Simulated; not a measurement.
# Bands of TiSi₂ along high-symmetry lines

TiSi₂ (space group Cmcm, No. 63), a = 3.530 Å, b = 13.519 Å and c = 3.565 Å. These bands were taken from an LDA calculation by the program (a plane-wave cutoff of 420 eV and 10 × 10 × 10 k-points). Dots are the computed points. Zero is the Fermi level.

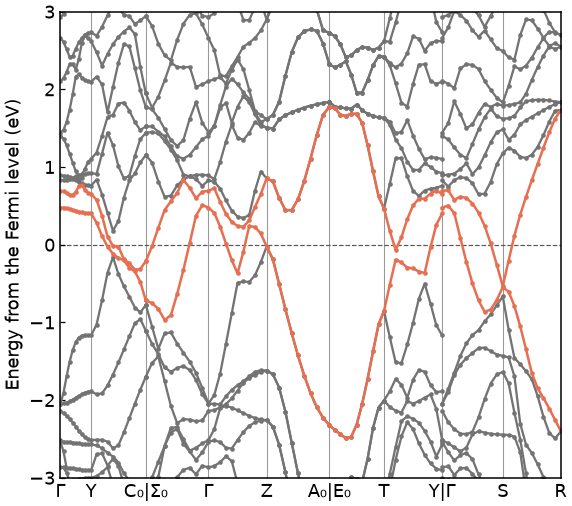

There is no gap: two bands pass through the Fermi level on the path. The lowest of them runs from −2.49 eV between E₀ and T (about 30 % of the way from E₀) to 0.51 eV between Γ and Σ₀ (about 10 % of the way from Γ). Another, higher up, runs from −0.54 eV at S to 1.77 eV at A₀. Whether TiSi₂ takes this structure at room conditions isn't tested here.

Cost of the run (SCF, bands and DOS, LDA, TiSi2, 6 atoms, k-mesh 10×10×10, cutoff 420 eV, dense mesh 16×16×16): 20 s of wall time on 4 threads of Intel Xeon at 2.60GHz (Ice Lake), shared host.
